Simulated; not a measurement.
# GeC+ (doublet): PBE, BLYP, r2SCAN, B97M-V, PBE0, B3LYP, wB97M-V, B2PLYP over vertical gaps between states, def2-QZVPP

Aim: run GeC+ (doublet) with these functionals over vertical gaps between states, and hold them against the top wave-function level at the same points.

Method: def2-QZVPP, all electrons in the functionals, frozen cores in the correlation of double hybrids and RPA; program: unnamed code, Gaussian basis.

To be run: PBE, BLYP, r2SCAN, B97M-V, PBE0, B3LYP, wB97M-V, B2PLYP, at charge 1, doublet; charge 1, quartet.

4 further runs of the same task are left out: 4 set aside as unsound or not needed.

### 1 The system

The geometry is a PBE0/def2-TZVP stationary point (not a proven minimum). No spin-orbit coupling is included. The filled d shell of Ge may be among the frozen orbitals whatever the setting's name suggests; the logs give the count.

2 atoms, charge 1, spin multiplicity 2.

Atoms are counted from 1 here; the program's logs count them from 0.

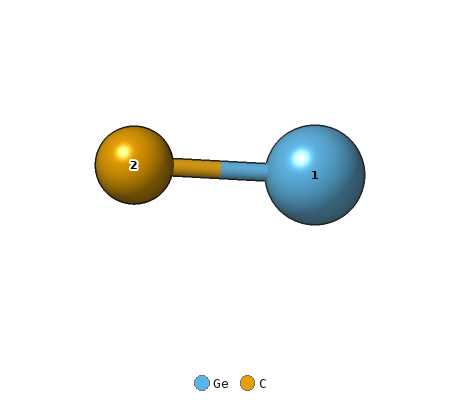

The geometry (germanium blue, carbon amber); atoms are numbered from 1 in the order of the file.

No dispersion term is added; B97M-V, wB97M-V hold VV10 nonlocal correlation. B3LYP takes the VWN-RPA correlation.

The geometry shown and the zero of energy belong to the point charge 1, doublet. The yardstick, RCCSD(T), and other wave-function levels (R restricted, U unrestricted, valence and pair active spaces) come from earlier runs.

### 2 PBE, charge 1, doublet

Contents of in.yaml:

```yaml
crystal:
  periodic: [false, false, false]
  atoms:
    - {symbol: Ge, position_ang: [0.000000, 0.000000, 0.000000]}
    - {symbol: C, position_ang: [0.000000, 0.000000, 1.942200]}
basis:
  gaussian: {orbitals: "def2-QZVPP.json"}
total_charge: 1
magnetization: {spin_polarized: true, initial_magnetization: 1}
hamiltonian: {xc: {name: PBE}}
output: {orbitals: {seedname: orbitals}}
```

On the command line:

```
dft run in.yaml --threads 1 --pin off --events-out ev --progress --plain --max-ram 2393MiB
```

Log:

```text
Functional definition: PBE
  name "PBE"
  cite "Perdew, Burke & Ernzerhof, Phys. Rev. Lett. 77, 3865 (1996) doi:10.1103/PhysRevLett.77.3865"
  parent pbe
  parameter kappa = 0.804
  parameter beta = 0.06672455060314922
  exchange = pbe_x(kappa = kappa, mu = beta*pi^2/3)
  correlation = pbe_c(beta = beta)
668 factors; their error is unknown
mean field evaluation 1: about -57501.3761 eV, gradient 7.1e1 eV
mean field evaluation 2: about -57387.3209 eV, gradient 1.2e2 eV
mean field evaluation 4: about -57509.3791 eV, gradient 5.7e1 eV
mean field evaluation 8: about -57530.8154 eV, gradient 6.7e0 eV
mean field evaluation 16: about -57532.2443 eV, gradient 5.9e-2 eV
mean field evaluation 32: about -57532.2400 eV, gradient 8.6e-2 eV
mean field evaluation 64: about -57532.2373 eV, gradient 3.1e-2 eV
mean field evaluation 96: about -57532.1917 eV, gradient 2.8e0 eV
mean field evaluation 128: about -57530.4041 eV, gradient 4.4e0 eV
mean field evaluation 160: about -57532.2293 eV, gradient 2.1e-3 eV
mean field evaluation 192: about -57532.2354 eV, gradient 9.0e-2 eV
mean field evaluation 224: about -57531.0370 eV, gradient 9.1e-1 eV
mean field -57532.24002438 eV, -2114.2708241431 hartree, gradient 3.8e-6 eV, S^2 1.757756; 14 other end points of the search recorded, 0 dependent functions left out
reference -57532.24006241 eV, -2114.2708255406 hartree; 19, 18 occupied and 127, 128 virtual orbitals, 668 factors
Total energy: -57532.24006241 eV, -2114.2708255406 hartree
```

Run time: 68 s. Hardware: 1 thread of Arm Neoverse V1, shared host; peak memory 0.27 GiB.

From the report: ⟨S²⟩ of the determinant 1.758 (pure doublet: 0.75). The determinant is far from a pure spin state, so its energy mixes those of several spin states (harmless only where they are near-degenerate, as at dissociation).

### 3 PBE, charge 1, quartet

in.yaml: that of step 2 with these lines changed.

```diff
@@ -8,3 +8,3 @@
 total_charge: 1
-magnetization: {spin_polarized: true, initial_magnetization: 1}
+magnetization: {spin_polarized: true, initial_magnetization: 3}
 hamiltonian: {xc: {name: PBE}}
```

Launched as before.

Log:

```text
Functional definition: PBE
  name "PBE"
  cite "Perdew, Burke & Ernzerhof, Phys. Rev. Lett. 77, 3865 (1996) doi:10.1103/PhysRevLett.77.3865"
  parent pbe
  parameter kappa = 0.804
  parameter beta = 0.06672455060314922
  exchange = pbe_x(kappa = kappa, mu = beta*pi^2/3)
  correlation = pbe_c(beta = beta)
668 factors; their error is unknown
mean field evaluation 1: about -57517.8648 eV, gradient 5.0e1 eV
mean field evaluation 2: about -57443.2839 eV, gradient 9.1e1 eV
mean field evaluation 4: about -57531.8915 eV, gradient 1.2e1 eV
mean field evaluation 8: about -57532.8209 eV, gradient 1.1e-1 eV
mean field evaluation 16: about -57532.8117 eV, gradient 4.1e-5 eV
mean field -57532.81168775 eV, -2114.2918323843 hartree, gradient 4.0e-5 eV, S^2 3.751522; 0 other end points of the search recorded, 0 dependent functions left out
reference -57532.81172914 eV, -2114.2918339054 hartree; 20, 17 occupied and 126, 129 virtual orbitals, 668 factors
Total energy: -57532.81172914 eV, -2114.2918339054 hartree
```

Wall time 2.8 s (1 thread of Arm Neoverse V1, shared host).

From the report: ⟨S²⟩ of the determinant 3.752 (pure quartet: 3.75).

From charge 1, doublet: -13.2 kcal/mol.

### 4 BLYP, charge 1, doublet

in.yaml: that of step 3 with these lines changed.

```diff
@@ -8,4 +8,3 @@
 total_charge: 1
-magnetization: {spin_polarized: true, initial_magnetization: 3}
-hamiltonian: {xc: {name: PBE}}
-output: {orbitals: {seedname: orbitals}}
+magnetization: {spin_polarized: true, initial_magnetization: 1}
+hamiltonian: {xc: {name: BLYP}}
```

Same command.

Log:

```text
Functional definition: BLYP
  name "BLYP"
  cite "Becke, Phys. Rev. A 38, 3098 (1988) doi:10.1103/PhysRevA.38.3098"
  cite "Lee, Yang & Parr, Phys. Rev. B 37, 785 (1988) doi:10.1103/PhysRevB.37.785"
  parameter beta = 0.0042
  parameter a = 0.04918
  parameter b = 0.132
  parameter c = 0.2533
  parameter d = 0.349
  exchange = b88_x(beta = beta)
  correlation = lyp_c(a = a, b = b, c = c, d = d)
668 factors; their error is unknown
mean field evaluation 1: about -57511.7572 eV, gradient 7.4e1 eV
mean field evaluation 2: about -57396.0079 eV, gradient 1.2e2 eV
mean field evaluation 4: about -57536.8395 eV, gradient 3.2e1 eV
mean field evaluation 8: about -57543.9481 eV, gradient 1.0e0 eV
mean field evaluation 16: about -57543.9446 eV, gradient 4.6e-5 eV
mean field evaluation 32: about -57543.9446 eV, gradient 6.0e-2 eV
mean field evaluation 64: about -57543.6891 eV, gradient 5.6e0 eV
mean field evaluation 96: about -57543.9245 eV, gradient 1.3e0 eV
mean field evaluation 128: about -57543.9117 eV, gradient 2.7e-6 eV
mean field evaluation 160: about -57543.0883 eV, gradient 3.0e-1 eV
mean field evaluation 192: about -57543.9117 eV, gradient 4.5e-5 eV
mean field evaluation 224: about -57543.9337 eV, gradient 1.3e0 eV
mean field evaluation 256: about -57543.8869 eV, gradient 3.1e0 eV
mean field evaluation 288: about -57543.9362 eV, gradient 2.2e-1 eV
mean field -57543.94479712 eV, -2114.7009666075 hartree, gradient 1.7e-6 eV, S^2 1.756525; 21 other end points of the search recorded, 0 dependent functions left out
reference -57543.94505292 eV, -2114.7009760081 hartree; 19, 18 occupied and 127, 128 virtual orbitals, 668 factors
Total energy: -57543.94505292 eV, -2114.7009760081 hartree
```

Wall time 67 s (1 thread of Arm Neoverse V1, shared host); peak memory 0.27 GiB.

From the report: ⟨S²⟩ of the determinant 1.757 (pure doublet: 0.75). The determinant is far from a pure spin state, so its energy mixes those of several spin states (harmless only where they are near-degenerate, as at dissociation).

### 5 BLYP, charge 1, quartet

in.yaml: that of step 4 with these lines changed.

```diff
@@ -8,3 +8,3 @@
 total_charge: 1
-magnetization: {spin_polarized: true, initial_magnetization: 1}
+magnetization: {spin_polarized: true, initial_magnetization: 3}
 hamiltonian: {xc: {name: BLYP}}
```

Same command.

Log:

```text
Functional definition: BLYP
  name "BLYP"
  cite "Becke, Phys. Rev. A 38, 3098 (1988) doi:10.1103/PhysRevA.38.3098"
  cite "Lee, Yang & Parr, Phys. Rev. B 37, 785 (1988) doi:10.1103/PhysRevB.37.785"
  parameter beta = 0.0042
  parameter a = 0.04918
  parameter b = 0.132
  parameter c = 0.2533
  parameter d = 0.349
  exchange = b88_x(beta = beta)
  correlation = lyp_c(a = a, b = b, c = c, d = d)
668 factors; their error is unknown
mean field evaluation 1: about -57528.6165 eV, gradient 5.2e1 eV
mean field evaluation 2: about -57451.7120 eV, gradient 9.3e1 eV
mean field evaluation 4: about -57543.4498 eV, gradient 1.3e1 eV
mean field evaluation 8: about -57544.4254 eV, gradient 9.5e-2 eV
mean field evaluation 16: about -57544.4164 eV, gradient 6.6e-5 eV
mean field -57544.41637479 eV, -2114.7182967671 hartree, gradient 6.6e-5 eV, S^2 3.751917; 0 other end points of the search recorded, 0 dependent functions left out
reference -57544.41663400 eV, -2114.7183062931 hartree; 20, 17 occupied and 126, 129 virtual orbitals, 668 factors
Total energy: -57544.41663400 eV, -2114.7183062931 hartree
```

Run time: 3.2 s. Hardware: 1 thread of Arm Neoverse V1, shared host.

From the report: ⟨S²⟩ of the determinant 3.752 (pure quartet: 3.75).

From charge 1, doublet: -10.9 kcal/mol.

### 6 r2SCAN, charge 1, doublet

in.yaml: that of step 5 with these lines changed.

```diff
@@ -8,3 +8,3 @@
 total_charge: 1
-magnetization: {spin_polarized: true, initial_magnetization: 3}
-hamiltonian: {xc: {name: BLYP}}
+magnetization: {spin_polarized: true, initial_magnetization: 1}
+hamiltonian: {xc: {name: r2SCAN}}
```

Launched as before.

Log:

```text
Functional definition: r2SCAN
  name "r2SCAN"
  cite "Furness, Kaplan, Ning, Perdew & Sun, J. Phys. Chem. Lett. 11, 8208 (2020) doi:10.1021/acs.jpclett.0c02405"
  cite "Furness, Kaplan, Ning, Perdew & Sun, J. Phys. Chem. Lett. 11, 9248 (2020) doi:10.1021/acs.jpclett.0c03077"
  parent r2scan
  parameter k0 = 0.174
  parameter k1 = 0.065
  parameter a1 = 4.9479
  exchange = r2scan_x(k0 = k0, k1 = k1, a1 = a1)
  correlation = r2scan_c
668 factors; their error is unknown
mean field evaluation 1: about -57515.5827 eV, gradient 6.3e1 eV
mean field evaluation 2: about -57409.8823 eV, gradient 1.1e2 eV
mean field evaluation 4: about -57535.1161 eV, gradient 2.8e1 eV
mean field evaluation 8: about -57541.0491 eV, gradient 7.6e-1 eV
mean field evaluation 16: about -57541.0481 eV, gradient 4.2e-4 eV
mean field evaluation 32: about -57541.1106 eV, gradient 4.7e-1 eV
mean field evaluation 64: about -57495.4315 eV, gradient 7.2e1 eV
mean field evaluation 96: about -57541.1111 eV, gradient 3.3e-6 eV
mean field evaluation 128: about -57539.6440 eV, gradient 4.3e-2 eV
mean field evaluation 160: about -57539.8464 eV, gradient 5.2e-5 eV
mean field evaluation 192: about -57540.0752 eV, gradient 1.5e0 eV
mean field -57541.11319966 eV, -2114.5969073201 hartree, gradient 1.5e-6 eV, S^2 1.787338; 15 other end points of the search recorded, 0 dependent functions left out
reference -57541.11321461 eV, -2114.5969078697 hartree; 19, 18 occupied and 127, 128 virtual orbitals, 668 factors
Total energy: -57541.11321461 eV, -2114.5969078697 hartree
```

Wall time 1.9 min (1 thread of Arm Neoverse V1, shared host); peak memory 0.32 GiB.

From the report: ⟨S²⟩ of the determinant 1.787 (pure doublet: 0.75). The determinant is far from a pure spin state, so its energy mixes those of several spin states (harmless only where they are near-degenerate, as at dissociation).

### 7 r2SCAN, charge 1, quartet

in.yaml: that of step 6 with these lines changed.

```diff
@@ -8,3 +8,3 @@
 total_charge: 1
-magnetization: {spin_polarized: true, initial_magnetization: 1}
+magnetization: {spin_polarized: true, initial_magnetization: 3}
 hamiltonian: {xc: {name: r2SCAN}}
```

Same command.

Log:

```text
Functional definition: r2SCAN
  name "r2SCAN"
  cite "Furness, Kaplan, Ning, Perdew & Sun, J. Phys. Chem. Lett. 11, 8208 (2020) doi:10.1021/acs.jpclett.0c02405"
  cite "Furness, Kaplan, Ning, Perdew & Sun, J. Phys. Chem. Lett. 11, 9248 (2020) doi:10.1021/acs.jpclett.0c03077"
  parent r2scan
  parameter k0 = 0.174
  parameter k1 = 0.065
  parameter a1 = 4.9479
  exchange = r2scan_x(k0 = k0, k1 = k1, a1 = a1)
  correlation = r2scan_c
668 factors; their error is unknown
mean field evaluation 1: about -57529.7078 eV, gradient 4.3e1 eV
mean field evaluation 2: about -57482.0787 eV, gradient 8.1e1 eV
mean field evaluation 4: about -57541.4554 eV, gradient 8.0e0 eV
mean field evaluation 8: about -57541.6761 eV, gradient 1.2e-1 eV
mean field evaluation 16: about -57541.6722 eV, gradient 3.4e-4 eV
mean field -57541.67221666 eV, -2114.6174508159 hartree, gradient 1.9e-5 eV, S^2 3.752767; 0 other end points of the search recorded, 0 dependent functions left out
reference -57541.67223209 eV, -2114.6174513829 hartree; 20, 17 occupied and 126, 129 virtual orbitals, 668 factors
Total energy: -57541.67223209 eV, -2114.6174513829 hartree
```

Run time: 7.5 s. Hardware: 1 thread of Arm Neoverse V1, shared host.

From the report: ⟨S²⟩ of the determinant 3.753 (pure quartet: 3.75).

From charge 1, doublet: -12.9 kcal/mol.

### 8 B97M-V, charge 1, doublet

in.yaml: that of step 7 with these lines changed.

```diff
@@ -8,3 +8,3 @@
 total_charge: 1
-magnetization: {spin_polarized: true, initial_magnetization: 3}
-hamiltonian: {xc: {name: r2SCAN}}
+magnetization: {spin_polarized: true, initial_magnetization: 1}
+hamiltonian: {xc: {name: B97M-V}}
```

Launched as before.

Log:

```text
Functional definition: B97M-V
  name "B97M-V"
  cite "Mardirossian & Head-Gordon, J. Chem. Phys. 142, 074111 (2015) doi:10.1063/1.4907719"
  cite "Becke, J. Chem. Phys. 107, 8554 (1997) doi:10.1063/1.475007"
  cite "Vydrov & Van Voorhis, J. Chem. Phys. 133, 244103 (2010) doi:10.1063/1.3521275"
  # Of w^i u^j: cxij and so on, Table III.
  parameter cx00 = 1.000
  parameter cx01 = 1.308
  parameter cx02 = 1.901
  parameter cx10 = 0.416
  parameter cx11 = 3.070
  parameter css00 = 1.000
  parameter css02 = -1.855
  parameter css10 = -5.668
  parameter css32 = -20.497
  parameter css42 = -20.364
  parameter cos00 = 1.000
  parameter cos01 = 1.573
  parameter cos03 = -6.298
  parameter cos10 = 2.535
  parameter cos32 = -6.427
  parameter b = 6.0
  parameter c = 0.01
  gx(w, u) = cx00 + cx01*u + cx02*u^2 + (cx10 + cx11*u)*w
  gss(w, u) = css00 + css02*u^2 + css10*w + (css32*w^3 + css42*w^4)*u^2
  gos(w, u) = cos00 + cos01*u + cos03*u^3 + cos10*w + cos32*w^3*u^2
  exchange = spin_sum(e_x_unif_s*gx(b97_w, b97_u_x))
  correlation = spin_sum(e_c_pw_mod_same_spin*gss(b97_w, b97_u_same))
      + integral(e_c_pw_mod_opposite_spin*gos(b97_w_opposite, b97_u_opposite)) + vv10(b, c)
668 factors; their error is unknown
mean field evaluation 1: about -57505.3225 eV, gradient 6.3e1 eV
mean field evaluation 2: about -57398.6100 eV, gradient 1.1e2 eV
mean field evaluation 4: about -57526.0958 eV, gradient 2.6e1 eV
mean field evaluation 8: about -57531.1311 eV, gradient 5.6e-1 eV
mean field evaluation 16: about -57531.1246 eV, gradient 3.9e-4 eV
mean field evaluation 32: about -57531.1909 eV, gradient 1.2e-1 eV
mean field evaluation 64: about -57469.1834 eV, gradient 8.0e1 eV
mean field evaluation 96: about -57531.1889 eV, gradient 3.2e-2 eV
mean field evaluation 128: about -57530.0106 eV, gradient 7.6e0 eV
mean field evaluation 160: about -57531.1246 eV, gradient 2.2e-5 eV
mean field evaluation 192: about -57531.1888 eV, gradient 1.2e-1 eV
mean field -57531.19463265 eV, -2114.2324067056 hartree, gradient 8.4e-6 eV, S^2 1.759429; 15 other end points of the search recorded, 0 dependent functions left out
reference -57531.19468701 eV, -2114.2324087032 hartree; 19, 18 occupied and 127, 128 virtual orbitals, 668 factors
Total energy: -57531.19468701 eV, -2114.2324087032 hartree
```

Wall time 3 min (1 thread of Arm Neoverse V1, shared host); peak memory 0.36 GiB.

From the report: ⟨S²⟩ of the determinant 1.759 (pure doublet: 0.75). The determinant is far from a pure spin state, so its energy mixes those of several spin states (harmless only where they are near-degenerate, as at dissociation).

### 9 B97M-V, charge 1, quartet

in.yaml: that of step 8 with these lines changed.

```diff
@@ -8,3 +8,3 @@
 total_charge: 1
-magnetization: {spin_polarized: true, initial_magnetization: 1}
+magnetization: {spin_polarized: true, initial_magnetization: 3}
 hamiltonian: {xc: {name: B97M-V}}
```

The command is unchanged.

Log:

```text
Functional definition: B97M-V
  name "B97M-V"
  cite "Mardirossian & Head-Gordon, J. Chem. Phys. 142, 074111 (2015) doi:10.1063/1.4907719"
  cite "Becke, J. Chem. Phys. 107, 8554 (1997) doi:10.1063/1.475007"
  cite "Vydrov & Van Voorhis, J. Chem. Phys. 133, 244103 (2010) doi:10.1063/1.3521275"
  # Of w^i u^j: cxij and so on, Table III.
  parameter cx00 = 1.000
  parameter cx01 = 1.308
  parameter cx02 = 1.901
  parameter cx10 = 0.416
  parameter cx11 = 3.070
  parameter css00 = 1.000
  parameter css02 = -1.855
  parameter css10 = -5.668
  parameter css32 = -20.497
  parameter css42 = -20.364
  parameter cos00 = 1.000
  parameter cos01 = 1.573
  parameter cos03 = -6.298
  parameter cos10 = 2.535
  parameter cos32 = -6.427
  parameter b = 6.0
  parameter c = 0.01
  gx(w, u) = cx00 + cx01*u + cx02*u^2 + (cx10 + cx11*u)*w
  gss(w, u) = css00 + css02*u^2 + css10*w + (css32*w^3 + css42*w^4)*u^2
  gos(w, u) = cos00 + cos01*u + cos03*u^3 + cos10*w + cos32*w^3*u^2
  exchange = spin_sum(e_x_unif_s*gx(b97_w, b97_u_x))
  correlation = spin_sum(e_c_pw_mod_same_spin*gss(b97_w, b97_u_same))
      + integral(e_c_pw_mod_opposite_spin*gos(b97_w_opposite, b97_u_opposite)) + vv10(b, c)
668 factors; their error is unknown
mean field evaluation 1: about -57520.3018 eV, gradient 4.2e1 eV
mean field evaluation 2: about -57472.8125 eV, gradient 7.8e1 eV
mean field evaluation 4: about -57531.8242 eV, gradient 7.6e0 eV
mean field evaluation 8: about -57531.9972 eV, gradient 1.1e-1 eV
mean field evaluation 16: about -57531.9896 eV, gradient 5.3e-5 eV
mean field -57531.98960844 eV, -2114.2616215271 hartree, gradient 5.0e-5 eV, S^2 3.754157; 0 other end points of the search recorded, 0 dependent functions left out
reference -57531.98966620 eV, -2114.2616236496 hartree; 20, 17 occupied and 126, 129 virtual orbitals, 668 factors
Total energy: -57531.98966620 eV, -2114.2616236496 hartree
```

Run time: 11 s. Hardware: 1 thread of Arm Neoverse V1, shared host.

From the report: ⟨S²⟩ of the determinant 3.754 (pure quartet: 3.75).

From charge 1, doublet: -18.3 kcal/mol.

### 10 PBE0, charge 1, doublet

in.yaml: that of step 9 with these lines changed.

```diff
@@ -8,3 +8,4 @@
 total_charge: 1
-magnetization: {spin_polarized: true, initial_magnetization: 3}
-hamiltonian: {xc: {name: B97M-V}}
+magnetization: {spin_polarized: true, initial_magnetization: 1}
+hamiltonian: {xc: {name: PBE0}}
+output: {orbitals: {seedname: orbitals}}
```

Same command.

Log:

```text
Functional definition: PBE0
  name "PBE0"
  cite "Adamo & Barone, J. Chem. Phys. 110, 6158 (1999) doi:10.1063/1.478522"
  cite "Perdew, Burke & Ernzerhof, Phys. Rev. Lett. 77, 3865 (1996) doi:10.1103/PhysRevLett.77.3865"
  parent pbe
  parameter a = 0.25
  parameter kappa = 0.804
  parameter beta = 0.06672455060314922
  exchange = (1 - a)*pbe_x(kappa = kappa, mu = beta*pi^2/3) + a*exact_x
  correlation = pbe_c(beta = beta)
715 factors; their error is unknown
mean field evaluation 1: about -57513.7848 eV, gradient 5.5e1 eV
mean field evaluation 2: about -57438.5686 eV, gradient 1.0e2 eV
mean field evaluation 4: about -57531.0549 eV, gradient 1.2e1 eV
mean field evaluation 8: about -57531.8632 eV, gradient 3.9e-1 eV
mean field evaluation 16: about -57532.0466 eV, gradient 3.8e-2 eV
mean field evaluation 32: about -57533.5000 eV, gradient 1.9e-5 eV
mean field evaluation 64: about -57532.0466 eV, gradient 9.4e-3 eV
mean field evaluation 96: about -57533.4638 eV, gradient 2.2e-3 eV
mean field evaluation 128: about -57533.4638 eV, gradient 1.5e-3 eV
mean field evaluation 160: about -57532.0643 eV, gradient 5.1e-1 eV
mean field -57533.49995353 eV, -2114.3171256852 hartree, gradient 6.3e-6 eV, S^2 1.770579; 13 other end points of the search recorded, 0 dependent functions left out
reference -57533.49998232 eV, -2114.3171267434 hartree; 19, 18 occupied and 127, 128 virtual orbitals, 715 factors
Total energy: -57533.49998232 eV, -2114.3171267434 hartree
```

Wall time 49 s (1 thread of Arm Neoverse V1, shared host); peak memory 0.38 GiB.

From the report: ⟨S²⟩ of the determinant 1.771 (pure doublet: 0.75). The determinant is far from a pure spin state, so its energy mixes those of several spin states (harmless only where they are near-degenerate, as at dissociation).

### 11 PBE0, charge 1, quartet

in.yaml: that of step 10 with these lines changed.

```diff
@@ -8,3 +8,3 @@
 total_charge: 1
-magnetization: {spin_polarized: true, initial_magnetization: 1}
+magnetization: {spin_polarized: true, initial_magnetization: 3}
 hamiltonian: {xc: {name: PBE0}}
```

Same command.

Log:

```text
Functional definition: PBE0
  name "PBE0"
  cite "Adamo & Barone, J. Chem. Phys. 110, 6158 (1999) doi:10.1063/1.478522"
  cite "Perdew, Burke & Ernzerhof, Phys. Rev. Lett. 77, 3865 (1996) doi:10.1103/PhysRevLett.77.3865"
  parent pbe
  parameter a = 0.25
  parameter kappa = 0.804
  parameter beta = 0.06672455060314922
  exchange = (1 - a)*pbe_x(kappa = kappa, mu = beta*pi^2/3) + a*exact_x
  correlation = pbe_c(beta = beta)
715 factors; their error is unknown
mean field evaluation 1: about -57524.0462 eV, gradient 4.0e1 eV
mean field evaluation 2: about -57489.2966 eV, gradient 7.2e1 eV
mean field evaluation 4: about -57533.8559 eV, gradient 5.8e0 eV
mean field evaluation 8: about -57533.9444 eV, gradient 1.3e-1 eV
mean field evaluation 16: about -57534.0880 eV, gradient 5.8e-5 eV
mean field -57534.08799512 eV, -2114.3387358151 hartree, gradient 5.8e-5 eV, S^2 3.752117; 0 other end points of the search recorded, 0 dependent functions left out
reference -57534.08802623 eV, -2114.3387369585 hartree; 20, 17 occupied and 126, 129 virtual orbitals, 715 factors
Total energy: -57534.08802623 eV, -2114.3387369585 hartree
```

Wall time 4.1 s (1 thread of Arm Neoverse V1, shared host); peak memory 0.26 GiB.

From the report: ⟨S²⟩ of the determinant 3.752 (pure quartet: 3.75).

From charge 1, doublet: -13.6 kcal/mol.

(Part 1 of 2 ends here.)
